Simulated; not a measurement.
# BaLiF3 (Pm-3m): H_i (6-fold void), q = +1, part 2 of 2

How does the lattice of BaLiF3 (Pm-3m) respond to H_i (6-fold void) at charge +1, and which states lie at the filling edge? The model is a cell of 80 host atoms with 1 H put in.

Plane-wave PAW DFT, PBEsol; relaxation and single points of a defect supercell at fixed charge in a uniform background.

So far. Step 2 (Geometry, PBEsol): Among the atoms that came to bonding distance: F55–H81 1.14 Å (from 1.98); F58–H81 1.14 Å (from 1.98).

### 3. Single point

Level of this step: plane-wave PAW DFT, PBEsol; single point of a charged defect supercell on the structure relaxed with PBEsol.

Defect states can disperse in a cell of this size, so the energy is taken again at a 2×2×2 shifted mesh, on the relaxed structure. This run also reports how far each state near the gap is spread.

The sampling is now a 2×2×2 shifted mesh.

Input file qp1.point/input.yaml:

```yaml
crystal:
  checkpoint: "../qp1.relax.run"
  host: checkpoint
total_charge: 1
basis:
  ecutwfc: 420
  xc_grid: 2
hamiltonian:
  xc: pbesol
kpoints:
  mp_grid: { grid: [2, 2, 2], shift: [0.5, 0.5, 0.5] }
scf:
  occupations: { method: fermi_dirac, width: 0.01 }
  max_iter: 60
output:
  forces: true
  eigenvalues: true
  charged_corrections:
    epsilon: 2.69
    static_epsilon: 15.66
    defect_position: [0.625, 0.375, 0.625]
  eigenstates: { localisation: true }
  populations: true
  band_densities: [{ bands: [v1, v1] }, { bands: [c1, c1] }]
  write_density: true
  write_potential: true
  volumetric_format: npy
  elf: true
checkpoint:
  read: "../qp1.relax.run"
  write: "../qp1.point.run"
  compress: false
  write_wavefunctions: false
  write_every: 100000
```

On the command line:

```console
$ dft run input.yaml --threads 4 --pin off --max-ram 6594MiB --backend cpu --events-out ev --progress --plain --runs-dir out
```

Numbers of over 12 decimals in the logs are rounded to 6 here.

What it wrote:

```text
[...]
crystal.checkpoint: the structure is that of <dir>, a `relax` run, at its step 11: its result, under pbesol at a charge of 1 e; 81 atoms read, 0 with a starting moment; crystal.structure_sha256 for this input is
[...]
Crystal: 81 atoms, lattice volume = 992.541 Å³
Basis set: ecut = 420 eV, 19579 PW (Γ), exchange–correlation on 150×150×150 points (8 copies of the dense FFT grid, shifted against one another)
Bands: 353, of which v1, the nominal top of the filled ones, is band 272 counted from 1 (271 counted from 0)
Symmetry: 1 space group operations
[...]
k-points: 4 of 8 (time reversal used)
[...]
Stability of the state it starts from, as read at its close in the unpolarized treatment: not read negative (Ritz values of 1 − χ₀K, real part plus size of imaginary part, from 1.1 to 1.2, by its mixing steps under no symmetry)
[...]
iter 1 solved again at ethr=1.31e-6 eV; its pass at ethr=3.10e-3 eV (dr2=7.11e-3 eV) is discarded
[...]
SCF iter   6: F=-135641.971743 eV  HF=-135641.971743 eV  |F-HF|=3.35e-9  |Δ(HF+E_count)|=   5.95e-7  Δρ=2.83e-6  dr2=8.20e-8  ethr=1.84e-11  ⟨swp⟩=11.5  Hψ=12271  notcnv=0
SCF 1 converged in 6 iterations: F = -135641.971743 eV  dr2 = 8.20e-8
[...]
SCF converged after 6 iterations
Free energy (F): -135641.971743 eV
[...]
Internal energy: -135641.971743 eV  (E = F + TS)
E sigma→0 (E₀):  -135641.971743 eV
Fermi energy:    8.483123 eV
[...]
--- Forces (eV/Å), atoms counted from 1 ---
  atom   1  Ba     0.00258424    -0.00705080     0.00275855
  atom   2  Ba    -0.00250286    -0.00238781    -0.00308796
  [... 11 atoms left out ...]
  atom  14  Li     0.00257278    -0.00005415    -0.00066756
  [... 29 atoms left out ...]
  atom  44  Li    -0.00214641    -0.00016148     0.00068794
  [... 7 atoms left out ...]
  atom  52  Ba    -0.01146191    -0.02034362    -0.01122067
  [... 2 atoms left out ...]
  atom  55  F      0.01917818     0.00057839    -0.02957066
  [... 2 atoms left out ...]
  atom  58  F     -0.03212932     0.00036291     0.01842250
  [... 12 atoms left out ...]
  atom  71  Ba    -0.01236328     0.02110682    -0.01168826
  [... 1 atom left out ...]
  atom  73  Li     0.00219930     0.00006562     0.00193377
  [... 2 atoms left out ...]
  atom  76  F      0.00647747    -0.00004029     0.00111539
  atom  77  F      0.00537203     0.00002314     0.00614629
  [... 3 atoms left out ...]
  atom  81  H      0.00448806    -0.00146408     0.00895744
  max |Σ_I F_I| component: 2.63e-5 eV/Å
--- Charged-cell corrections in eV (Makov–Payne, q = +1.000 e, ε = 2.690 of the electrons, 15.660 with the ions) ---
[...]
E_corr1          = +0.774985  (monopole, q²α_M/2εL)
  F Makov-Payne    = n/a  (the rows are of the electrons' constant alone; dft place-levels tells what screens the charge)
[...]
--- Band table (eV) ---
[...]
[... further k-points left out ...]
--- Löwdin populations: 81 sites ---
  site symbol       q [e]
     0     Ba      8.1542
     1     Ba      8.1511
  [... 11 atoms left out ...]
    13     Li      2.2994
  [... 29 atoms left out ...]
    43     Li      2.2992
  [... 7 atoms left out ...]
    51     Ba      8.1477
  [... 2 atoms left out ...]
    54      F      7.5494
  [... 2 atoms left out ...]
    57      F      7.5504
  [... 12 atoms left out ...]
    70     Ba      8.1478
  [... 1 atom left out ...]
    72     Li      2.3041
  [... 2 atoms left out ...]
    75      F      7.7460
    76      F      7.7460
  [... 3 atoms left out ...]
    80      H      0.6249
  spilling = 0.008721 (of n_electrons = 544.000000)
--- Band densities, each state counted as filled ---
  window                                       electrons  max residual (eV)  cut levels
  bands: [v1, v1]                               2.000000             1.4e-9           0
  bands: [c1, c1]                               2.000000             1.3e-4           0
```

The job ended after 63 s (4 threads of Intel Xeon Platinum 8488C (Sapphire Rapids), shared host; peak memory 4.9 GiB).

Under PBEsol at a 2×2×2 shifted mesh the largest force component on this structure is 0.03 eV/Å.

From eigenstates.tsv, first k-point; energies on the run's zero. The participation number counts the atoms that a state is spread over, of 81; bands count from 0.

```csv
spin,band,energy (eV),occupation,participation,largest share on,share
both,266,4.952,2.00,34.1,F29,0.06
both,267,4.975,2.00,27.2,F76,0.08
both,268,4.985,2.00,38.6,F6,0.05
both,269,4.995,2.00,38.1,F29,0.05
both,270,5.062,2.00,41.9,F75,0.04
both,271,5.071,2.00,43.4,F30,0.04
both,272,11.888,0.00,44.6,Ba1,0.04
both,273,11.938,0.00,44.3,Ba61,0.04
both,274,13.021,0.00,41.6,Ba1,0.05
both,275,13.125,0.00,40.1,Ba21,0.05
both,276,13.168,0.00,45.4,Ba22,0.05
```

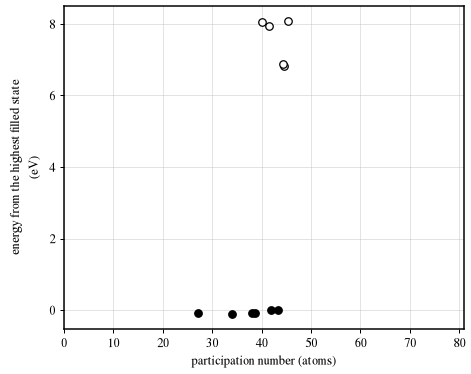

States next to the filling edge at the first k-point: energy against spread. Filled marks are occupied, open marks empty.

Under PBEsol at the first k-point of a 2×2×2 shifted mesh, the highest filled state is spread over 43 of 81 atoms, and the lowest empty one, 6.82 eV above it, is spread over 45 of 81 atoms.

Valence electrons by atom (Löwdin), nearest atoms first, with the excess over far atoms of the same element, which can also hold differences between inequivalent host sites (the log counts sites from 0):

```csv
atom,distance from the centre (Å),electrons,excess
H81,1.32,0.625,-
F58,1.74,7.550,-0.194
F55,1.76,7.549,-0.195
F77,1.99,7.746,0.001
F76,2.00,7.746,0.001
Ba52,2.17,8.148,-0.003
Ba71,2.17,8.148,-0.003
Li73,2.80,2.304,-0.001
```

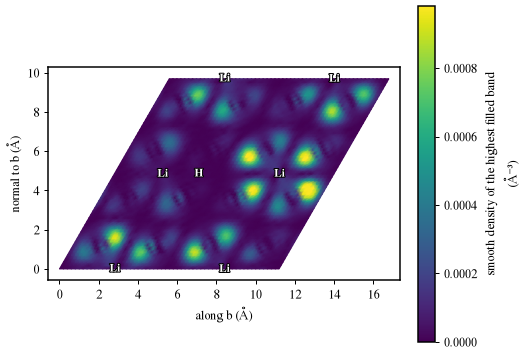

Smooth density of the highest filled band in the bc plane at fractional x = 0.625, through the centre, with atoms of Li and H within 0.45 Å of it.

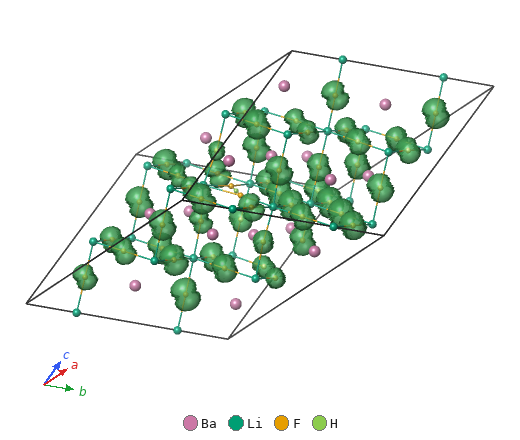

Surface of smooth density of the highest filled band = 0.0079 Å⁻³, which holds about 70 % of the integral of its size. H lies hidden behind other atoms in this view.

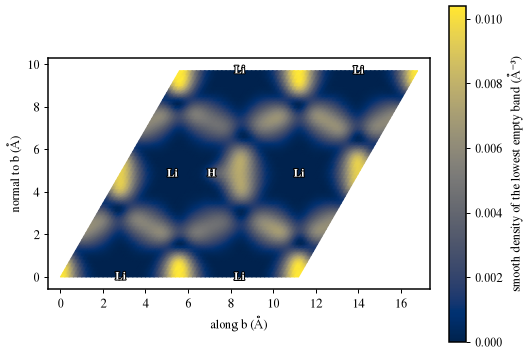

Smooth density of the lowest empty band in the bc plane at fractional x = 0.625, through the centre, with atoms of Li and H within 0.45 Å of it.

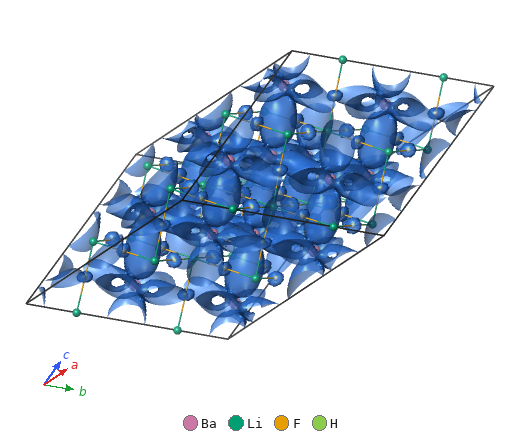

Surface of smooth density of the lowest empty band = 0.0029 Å⁻³, which holds about 70 % of the integral of its size. H lies hidden behind other atoms in this view.

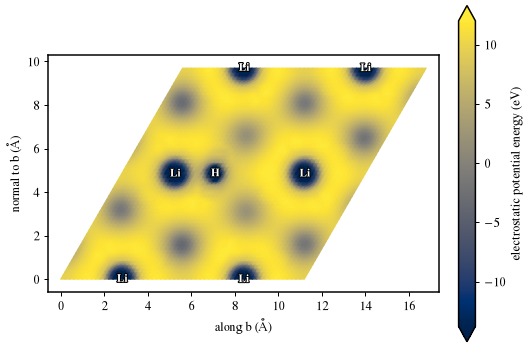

Electrostatic potential energy in the bc plane at fractional x = 0.625, through the centre, with atoms of Li and H within 0.45 Å of it. With pseudopotentials it is smooth inside the atoms' cores, unlike the true potential.

### 4. A variation

The first relaxation is repeated from another random start, with a change in its input.

Input file qp1.try1/input.yaml:

```yaml
crystal:
  lattice:
    - [0.0, 3.95861044, 3.95861044]
    - [3.95861044, 0.0, 3.95861044]
    - [3.95861044, 3.95861044, 0.0]
  atoms:
    - { symbol: Ba, position: [0.0, 0.0, 0.0] }
    - { symbol: Ba, position: [0.5, 0.5, 0.5] }
    - { symbol: Li, position: [0.25, 0.25, 0.25] }
    - { symbol: Li, position: [0.75, 0.75, 0.75] }
    - { symbol: F, position: [0.0, 0.5, 0.5] }
    - { symbol: F, position: [0.5, 0.0, 0.0] }
    - { symbol: F, position: [0.0, 0.0, 0.5] }
    - { symbol: F, position: [0.5, 0.5, 0.0] }
    - { symbol: F, position: [0.0, 0.5, 0.0] }
    - { symbol: F, position: [0.5, 0.0, 0.5] }
  supercell: [2, 2, 2]
  defects: [{ interstitial: { symbol: H, position: [0.625, 0.375, 0.625] } }]
total_charge: 1
basis:
  ecutwfc: 420
  xc_grid: 2
hamiltonian:
  xc: pbesol
kpoints:
  mp_grid: { grid: [1, 1, 1] }
scf:
  occupations: { method: fixed }
  max_iter: 60
output:
  forces: true
  charged_corrections:
    epsilon: 2.69
    static_epsilon: 15.66
    defect_position: [0.625, 0.375, 0.625]
relax:
  f_tol: 0.05
  max_steps: 40
  random_displacement: { amplitude: 0.05, seed: 626 }
```

What it wrote:

```text
[...]
Crystal: 81 atoms, lattice volume = 992.541 Å³
Basis set: ecut = 420 eV, 19579 PW (Γ), exchange–correlation on 150×150×150 points (8 copies of the dense FFT grid, shifted against one another)
Bands: 353, of which v1, the nominal top of the filled ones, is band 272 counted from 1 (271 counted from 0)
Symmetry: 1 space group operations
k-points: 1
[...]
SCF iter   1: F=—  HF=-135638.336261 eV  |F-HF|=—  |Δ(HF+E_count)|=         —  Δρ=1.90e-2  dr2=7.05e0  ethr=1.77e-3  ⟨swp⟩=5.0  Hψ=1118  notcnv=0  defer=79
[...]
SCF iter   8: F=-135635.724490 eV  HF=-135635.724496 eV  |F-HF|=6.32e-6  |Δ(HF+E_count)|=   7.20e-6  Δρ=3.63e-5  dr2=8.62e-6  ethr=4.32e-9  ⟨swp⟩=4.0  Hψ=917  notcnv=0
SCF 1 converged in 8 iterations: F = -135635.724490 eV  dr2 = 8.62e-6
[...]
relax step   1: F+E_penalty+E_count = -135635.72449015 eV  Δ(F+E_penalty+E_count) = +0.000e0 eV  max|allowed force component| = 3.351e0 eV/Å  Δτ_max = 0.0000 Å  (8 SCF iters, dr2 threshold 6.25e-5 eV, accepted)
[...]
relax step   2: F+E_penalty+E_count = -135637.41739455 eV  Δ(F+E_penalty+E_count) = -1.693e0 eV  max|allowed force component| = 1.450e0 eV/Å  Δτ_max = 0.1953 Å  (7 SCF iters, dr2 threshold 1.00e-4 eV, accepted)
[...]
relax step   5: F+E_penalty+E_count = -135639.76070504 eV  Δ(F+E_penalty+E_count) = -6.403e-1 eV  max|allowed force component| = 1.065e0 eV/Å  Δτ_max = 0.1949 Å  (6 SCF iters, dr2 threshold 1.00e-4 eV, accepted)
[...]
atom  55  F      0.00345646     0.00010785    -0.00021720
  [... 2 atoms left out ...]
  atom  58  F      0.00315527    -0.00024467     0.01249353
  [... 12 atoms left out ...]
  atom  71  Ba    -0.00345292    -0.00543668     0.00399144
  [... 1 atom left out ...]
  atom  73  Li     0.00064096    -0.00010417     0.00130038
  [... 2 atoms left out ...]
  atom  76  F     -0.01759583    -0.00028686    -0.00715160
  atom  77  F      0.00221791     0.00006705    -0.00142431
  [... 3 atoms left out ...]
  atom  81  H      0.00763878    -0.00039540    -0.01238587
  max |Σ_I F_I| component: 1.55e-5 eV/Å
--- Charged-cell corrections in eV (Makov–Payne, q = +1.000 e, ε = 15.660) ---
[...]
E_corr1          = +0.133123  (monopole, q²α_M/2εL)
[...]
--- Band table (eV) ---
[...]
--- Relaxed structure (15 steps of the walk, 15 accepted, 0 SCFs on fresh bases) ---
  F+E_penalty+E_count = -135641.21654258 eV   max|allowed force component| = 1.760e-2 eV/Å
  atoms:
    - { symbol: Ba, position: [0.001919, -0.003287, 0.004222] }
    - { symbol: Ba, position: [0.254570, 0.247500, 0.250129] }
    [... 41 atoms left out ...]
    - { symbol: Li, position: [0.905660, 0.374317, 0.344908] }
    [... 7 atoms left out ...]
    - { symbol: Ba, position: [0.747034, 0.237904, 0.776887] }
    - { symbol: Li, position: [0.615895, 0.123240, 0.634679] }
    [... 1 atom left out ...]
    - { symbol: F, position: [0.496704, 0.249116, 0.753856] }
    [... 2 atoms left out ...]
    - { symbol: F, position: [0.742498, 0.274667, 0.508106] }
    [... 12 atoms left out ...]
    - { symbol: Ba, position: [0.473690, 0.511269, 0.503506] }
    [... 1 atom left out ...]
    - { symbol: Li, position: [0.616119, 0.625851, 0.634455] }
    [... 2 atoms left out ...]
    - { symbol: F, position: [0.744107, 0.478368, 0.506503] }
    - { symbol: F, position: [0.498201, 0.498514, 0.752363] }
    [... 3 atoms left out ...]
    - { symbol: H, position: [0.742320, 0.376725, 0.508286] }
[key lines of the parts left out:]
SCF converged after 4 iterations
Free energy (F): -135641.216543 eV
Fermi energy:    5.105405 eV
```

Wall time 66 s (4 threads); peak memory 1.4 GiB; 4 min of CPU time.

What was changed: loose forces. The energy moves by 0.2 meV alone, so this change doesn't matter here.

From the caveats of place-levels on the PBEsol run of this state at a 2×2×2 shifted mesh, each cut to its opening words:

- charge +1: how wide its charge is, is not read beside other atoms or cores, and a band state would take no correction
- charge +1: its displacements don't fall off away from the defect: farther atoms stand 0.018 Å off the host's places

### 5. Results

```
charge                                                                 : +1
total moment                                                           : none, the run has no spin polarisation
energy gained in the first finished relaxation of this state as set up : 5.27 eV, from the start as set up
largest displacement from the places given at the start                : 1.31 Å
neighbours of H81                                                      : F 1.14, F 1.14, Li 1.83, F 2.46, F 2.46, Ba 2.62, Ba 2.62 Å
correction by place-levels, image charge and alignment (PBEsol)        : 0.16 eV
highest filled state at the first k-point                              : spread over 43 of 81 atoms
lowest empty state at the first k-point                                : 6.82 eV above it, spread over 45 of 81 atoms
```

At charge +1 the cell relaxes by 5.27 eV from its start (a figure that depends in part on that start) in its first finished relaxation; after the last one (PBEsol) atoms stand up to 1.31 Å from the places given at the start; at the first k-point the highest filled state is spread over 43 of 81 atoms and the lowest empty one lies 6.82 eV above it. place-levels (PBEsol) holds charge +1 at 0 μB, and puts (+1/0) at 5.72 eV (no change of the lowest state) above the valence top, with a gap of 6.62 eV. The energy fell by 5.271 eV from the randomly displaced start; against the sites as typed, H81 ends farthest off, by 1.31 Å, once the mean shift is taken out. H81 ends 1.32 Å from where it was put, so the defect's name tells the start alone. Keep in mind: PBEsol makes the gap too small and tends to spread out bound carriers; spin–orbit coupling, which can matter with heavy atoms, is left out.

[Logs are printed without paths, hosts, clocks, repeated set-up lines and the standing remarks that a program may print on its own settings, such as how far it seeks lower states.]

[Hosts, paths, dates, database ids (printed as entryN), source tags and the programs' standing remarks are cut or masked in the printed files.]

[A defect's name tells the site on which it was built; relaxed atoms can leave that site.]

[For some hosts the program warned that the k-mesh of the response run may be too coarse for force constants and the static dielectric constant; such warnings are not shown here.]
